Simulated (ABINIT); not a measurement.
# Quasiparticle gap of Ge2Sb2Te5 (P-3m1) in ABINIT, part 2 of 2

Aim: the G0W0 gap of Ge2Sb2Te5 (P-3m1) on PBE, step by step.

ABINIT 10.8.3; PBE and many-body steps on it, plane waves. Known limits of the many-body steps: not at the basis limit; model gap, bands may invert with spin-orbit coupling; screening runs away on this mesh; no spin-orbit coupling; coarse k mesh.

So far. Step 2 (Ground state): The gap is direct, at Γ. Step 3 (Empty states on the mesh, 3×3×1 mesh, 234 bands): On this mesh the gap is 0.275 eV.

### Step 4. Screening, 3×3×1 mesh, 214 bands, screening to 81.6 eV

The RPA dielectric matrix is built and inverted for each q.

This step: RPA screening on PBE, plane waves, norm-conserving pseudopotentials.

Contents of run.abi:

```
acell 3*1.0 Angstrom
rprim 
  4.294064424821 -0.000000000005 0.000000000000
  -2.147032212406 3.718768877384 0.000000000000
  0.000000000000 0.000000000000 17.101346000000
ntypat 3
znucl 32 51 52
natom 9
typat 1 1 2 2 3 3 3 3 3
xred 
  0.333333333333 0.666666666667 0.897105000000
  0.666666666667 0.333333333333 0.102895000000
  0.000000000000 0.000000000000 0.679932000000
  0.000000000000 0.000000000000 0.320068000000
  0.000000000000 0.000000000000 0.000000000000
  0.666666666667 0.333333333333 0.798458000000
  0.333333333333 0.666666666667 0.201542000000
  0.333333333333 0.666666666667 0.580108000000
  0.666666666667 0.333333333333 0.419892000000
pp_dirpath "pseudos"
pseudos "Ge.upf, Sb.upf, Te.upf"
ecut 56
ngkpt 3 3 1
nshiftk 1
shiftk 0 0 0
kptopt 1
chksymbreak 0
istwfk *1
occopt 1
irdwfk 1
optdriver 3
nband 214
ecuteps 3
inclvkb 2
awtr 1
symchi 1
indata_prefix "in"
outdata_prefix "out"
tmpdata_prefix "tmp"
```

Command:

```console
> OMP_NUM_THREADS=1 mpirun -n 4 abinit run.abi > log
```

Numbers of over 12 decimals in the logs are rounded to 6 here.

Log:

```text
.Version 10.8.3 of ABINIT. v10.8.2 released Aug 2026.

 Symmetries : space group P-3 m 1 (#164); Bravais hP (primitive hexag.)
[... echo of the input left out ...]
== DATASET  1 ==================================================================
-   mpi_nproc: 4, omp_nthreads: 1 (-1 if OMP is not activated)

--- !DatasetInfo
iteration_state: {dtset: 1, }
dimensions: {natom: 9, nkpt: 3, mband: 214, nsppol: 1, nspinor: 1, nspden: 1, mpw: 37003, }
cutoff_energies: {ecut:  56.0, pawecutdg:  -1.0, }
electrons: {nelect:   2.10000000E+02, charge:   0.00000000E+00, occopt:   1.00000000E+00, tsmear:   1.00000000E-02, }

 SCREENING: Calculation of the susceptibility and dielectric matrices

 Based on a program developped by R.W. Godby, V. Olevano, G. Onida, and L. Reining.
 Incorporated in ABINIT by V. Olevano, G.-M. Rignanese, and M. Torrent.
.Using double precision arithmetic ; gwpc =  8

[... cell and pseudopotentials left out ...]
--------------------------------------------------------------------------------

 ==== K-mesh for the wavefunctions ====
 Number of points in the irreducible wedge :     3
[... list of points left out ...]
 Together with 12 symmetry operations and time-reversal symmetry
 yields     9 points in the full Brillouin Zone.

 ==== Q-mesh for the screening function ====
 Number of points in the irreducible wedge :     3
[... list of points left out ...]
 Together with 12 symmetry operations and time-reversal symmetry
 yields     9 points in the full Brillouin Zone.

 setmesh: FFT mesh size selected  =    30x   30x  135
          total number of points  =       121500

 vcoul_init : cutoff-mode = AUXILIARY_FUNCTION
 q-points for optical limit:   1
     1)      0.000010    0.000020    0.000030

- screening: taking advantage of time-reversal symmetry
- Maximum band index for partially occupied states nbvw = 105
- Remaining bands to be divided among processors   nbcw = 109
- Number of bands treated by each node ~27

 Number of electrons calculated from density =  210.0000; Expected =  210.0000
 average of density, n =  0.113953
 r_s =    1.2796
 omega_plasma =   32.5625 [eV]

 calculating chi0 at frequencies [eV] :
  1    0.000000E+00    0.000000E+00
  2    0.000000E+00    3.256251E+01

--------------------------------------------------------------------------------
  q-point number  1        q = ( 0.000000, 0.000000, 0.000000) [r.l.u.]
--------------------------------------------------------------------------------
[... chi0 elements left out ...]
 For q-point:  0.000010 0.000020 0.000030
  dielectric constant = 569.7032
  dielectric constant without local fields = 624.6209

  Average fulfillment of the sum rule on Im[epsilon] for q-point    1 :     30.50  [%]
[... wings left out ...]
  q-point number  2        q = ( 0.333333, 0.000000, 0.000000) [r.l.u.]
--------------------------------------------------------------------------------
[... chi0 elements left out ...]
  Average fulfillment of the sum rule on Im[epsilon] for q-point    2 :     28.28  [%]

 [... 1 further q-points ...]
```

The job ended after 12 min (4 MPI ranks of Arm Neoverse V1, shared host; peak memory 6.9 GiB).

This step gave:

| Property | Result |
| --- | --- |
| ε∞ with local fields, on this mesh, along the program's q direction | 569.7 |
| the same without local fields | 624.6 |
| plasma frequency | 32.56 eV |
| plane waves in the screening matrix | 463 |

Local fields lower ε∞ by 9 %. The value itself is an artefact of the mesh, where one narrow direct gap carries too much weight.

### Step 5. Self-energy, 3×3×1 mesh, 214 bands, screening to 81.6 eV

The self-energy is evaluated for the states that the input lists, and the levels follow from it, in one-shot runs by the linearised quasiparticle equation.

This step: G0W0 on PBE, plane waves, norm-conserving pseudopotentials.

Changes to run.abi since step 4:

```diff
@@ -30,8 +30,15 @@
 irdwfk 1
-optdriver 3
+optdriver 4
 nband 214
+gwcalctyp 0
+ecutsigx 56
+symsigma 1
+nkptgw 1
+kptgw 
+  0.0000000000 0.0000000000 0.0000000000
+bdgw 
+  104 107
 ecuteps 3
-inclvkb 2
-awtr 1
-symchi 1
+irdscr 1
+ppmodel 1
 indata_prefix "in"
```

Log:

```text
.Version 10.8.3 of ABINIT. v10.8.2 released Aug 2026.

 Symmetries : space group P-3 m 1 (#164); Bravais hP (primitive hexag.)
[... echo of the input left out ...]
== DATASET  1 ==================================================================
-   mpi_nproc: 4, omp_nthreads: 1 (-1 if OMP is not activated)

--- !DatasetInfo
iteration_state: {dtset: 1, }
dimensions: {natom: 9, nkpt: 3, mband: 214, nsppol: 1, nspinor: 1, nspden: 1, mpw: 37003, }
cutoff_energies: {ecut:  56.0, pawecutdg:  -1.0, }
electrons: {nelect:   2.10000000E+02, charge:   0.00000000E+00, occopt:   1.00000000E+00, tsmear:   1.00000000E-02, }

 SIGMA: Calculation of the GW corrections

 Based on a program developped by R.W. Godby, V. Olevano, G. Onida, and L. Reining.
 Incorporated in ABINIT by V. Olevano, G.-M. Rignanese, and M. Torrent.
.Using double precision arithmetic ; gwpc =  8

[... cell and pseudopotentials left out ...]
--------------------------------------------------------------------------------

 ==== K-mesh for the wavefunctions ====
 Number of points in the irreducible wedge :     3
[... list of points left out ...]
 Together with 12 symmetry operations and time-reversal symmetry
 yields     9 points in the full Brillouin Zone.

 ==== Q-mesh for screening function ====
 Number of points in the irreducible wedge :     3
[... list of points left out ...]
 Together with 12 symmetry operations and time-reversal symmetry
 yields     9 points in the full Brillouin Zone.

 vcoul_init : cutoff-mode = AUXILIARY_FUNCTION
 q-points for optical limit:   1
     1)      0.000010    0.000020    0.000030
 setmesh: FFT mesh size selected  =    48x   48x  225
          total number of points  =       518400

 Number of electrons calculated from density =  210.0000; Expected =  210.0000
 average of density, n =  0.113953
 r_s =    1.2796
 omega_plasma =   32.5625 [eV]

 === KS Band Gaps ===
  >>>> For spin  1
   Minimum direct gap =   0.2753 [eV], located at k-point      :   0.0000  0.0000  0.0000
   Fundamental gap    =   0.2753 [eV], Top of valence bands at :   0.0000  0.0000  0.0000
                                       Bottom of conduction at :   0.0000  0.0000  0.0000
 SIGMA fundamental parameters:
 PLASMON POLE MODEL  1
 number of plane-waves for SigmaX                37003
 number of plane-waves for SigmaC and W            463
 number of plane-waves for wavefunctions         37003
 number of bands                                   214
 number of independent spin polarizations            1
 number of spinorial components                      1
 number of k-points in IBZ                           3
 number of q-points in IBZ                           3
 number of symmetry operations                      12
 number of k-points in BZ                            9
 number of q-points in BZ                            9
 number of frequencies for dSigma/dE                 9
 frequency step for dSigma/dE [eV]                0.25
 number of omega for Sigma on real axis              0
 max omega for Sigma on real axis  [eV]           0.00
 zcut for avoiding poles [eV]                     0.10

 EPSILON^-1 parameters (SCR file):
 dimension of the eps^-1 matrix on file            463
 dimension of the eps^-1 matrix used               463
 number of plane-waves for wavefunctions         37003
 number of bands                                   214
 number of q-points in IBZ                           3
 number of frequencies                               2
 number of real frequencies                          1
 number of imag frequencies                          1

 matrix elements of self-energy operator (all in [eV])

 Perturbative Calculation

--- !SelfEnergy_ee
iteration_state: {dtset: 1, }
kpoint     : [   0.000,    0.000,    0.000, ]
spin       : 1
KS_gap     :    0.275
QP_gap     :    0.261
Delta_QP_KS:   -0.015
data: !SigmaeeData |
     Band     E0 <VxcDFT>   SigX SigC(E0)      Z dSigC/dE  Sig(E)    E-E0       E
      104   6.395 -12.915 -13.829   1.388   0.781  -0.281 -12.545   0.371   6.765
      105   7.239 -13.099 -13.759   1.215   0.784  -0.276 -12.664   0.435   7.675
      106   7.515 -11.704  -8.550  -2.617   0.784  -0.276 -11.283   0.421   7.935
      107   7.515 -11.704  -8.550  -2.617   0.784  -0.276 -11.283   0.421   7.935

== END DATASET(S) ==============================================================
================================================================================

 -outvars: echo values of variables after computation  --------
           etotal      0.0000000000E+00
            nband         214
             nkpt           3
          spgroup         164
 [... the other variables as echoed above ...]

 Calculation completed.
```

It took 26 s on 4 MPI ranks; peak memory 5.2 GiB.

This step gave:

```yaml
g0w0_gap_on_the_points_computed: 0.2600 eV
starting_gap_on_the_mesh: 0.2751 eV
k_of_the_valence_top: 0, 0, 0
k_of_the_conduction_bottom: 0, 0, 0
z_at_the_valence_top: 0.784
z_at_the_conduction_bottom: 0.784
least_direct_g0w0_gap_on_the_computed_points: 0.2600 eV
```

The gap on the mesh goes from 0.28 eV to 0.26 eV, a correction of −0.02 eV.

Limits: finite bands, cutoff and mesh; model gap, bands may invert with spin-orbit coupling; no spin-orbit coupling; coarse k mesh. v1 is the top filled band, c1 the lowest empty one. The levels before and after the correction (eV, zero at the valence-band top of each column):

|  | conduction bottom | valence top |
| --- | --- | --- |
| Kohn-Sham | 0.28 | 0.00 |
| G0W0 | 0.26 | 0.00 |

|  | level | energy (eV) |
| --- | --- | --- |
| Kohn-Sham | Γ v2 | -0.845 |
| Kohn-Sham | Γ v1 | 0.000 |
| Kohn-Sham | Γ c1-c2 | 0.275 |
| G0W0 | Γ v2 | -0.910 |
| G0W0 | Γ v1 | 0.000 |
| G0W0 | Γ c1-c2 | 0.260 |

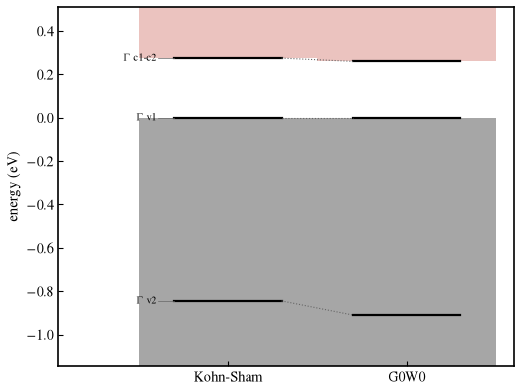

Levels before and after the correction. Shaded: valence and conduction bands.

### Step 6. Where the time went

Times are wall times on the hardware named with each run, good to a factor of about two.

| step | time | share | memory (GiB) |
| --- | --- | --- | --- |
| ground state | 10 min | 32 % | 1.2 |
| empty states on the mesh | 9.7 min | 30 % | 1 |
| screening | 12 min | 36 % | 6.9 |
| self-energy | 26 s | 1 % | 5.2 |

### Step 7. Outcome

| Property | Result |
| --- | --- |
| PBE gap | 0.28 eV, direct |
| G0W0 gap on the mesh | 0.26 eV |
| GW settings | 3×3×1 mesh, 214 bands, screening to 81.6 eV, Godby-Needs plasmon pole |
| known limits | not at the basis limit; model gap, bands may invert with spin-orbit coupling; screening runs away on this mesh; no spin-orbit coupling; coarse k mesh |

G0W0 moves the gap on the mesh from 0.28 eV to 0.26 eV (−0.02 eV), with Z of 0.78 and 0.78 at the edges. Local fields lower the RPA ε∞ on this mesh from 624.62 to 569.70; a Γ-centred mesh this coarse tends to raise both, most where the direct gap is narrow, while a short band sum lowers them. Only 1 of the mesh's irreducible points was corrected, so a valley elsewhere could overtake. Bands and cutoff are finite, so the gap is not at the basis limit. The miss can reach some tenths of an eV and take either sign; the mesh is an error of its own. In the G0W0 run levels were corrected at 1 k point alone, so a gap called «on the mesh» is the least over those, and an edge elsewhere would be missed. The 3×3×1 mesh is coarse for this cell, which bears on the long-range parts of exchange and screening. With atoms this heavy and so narrow a gap, spin-orbit coupling can invert the bands. These scalar-relativistic gaps are then model values, not to be set against experiment, and a spin-orbit change taken from DFT can't simply be added. On this mesh the RPA ε∞ passes 90, more than nearly any semiconductor shows; a coarse mesh does this where one point with a narrow direct gap carries much weight. The screening is then too strong, and the G0W0 gap should not be taken as the material's.

[Paths, hosts, dates, memory and timing lines, banners, echoed tables and standing remarks are left out of the program output.]

[Logs are printed without paths, hosts, clocks, repeated set-up lines and the standing remarks that a program may print on its own settings, such as how far it seeks lower states.]

[Runs of the session that timed out or met a known fault of the program may be left out.]

[Hosts, paths, dates, database ids (printed as entryN), source tags and the programs' standing remarks are cut or masked in the printed files.]

[G0W0 gaps are taken among the corrected bands and points alone; a level outside them can change the order at an edge.]

[Where the unnamed code stands beside ABINIT at settings called matched, ABINIT's density can come from a denser mesh and the files from another edition; pairs whose starting gaps differed by over 0.03 eV were left out, so agreement reads better than it is.]
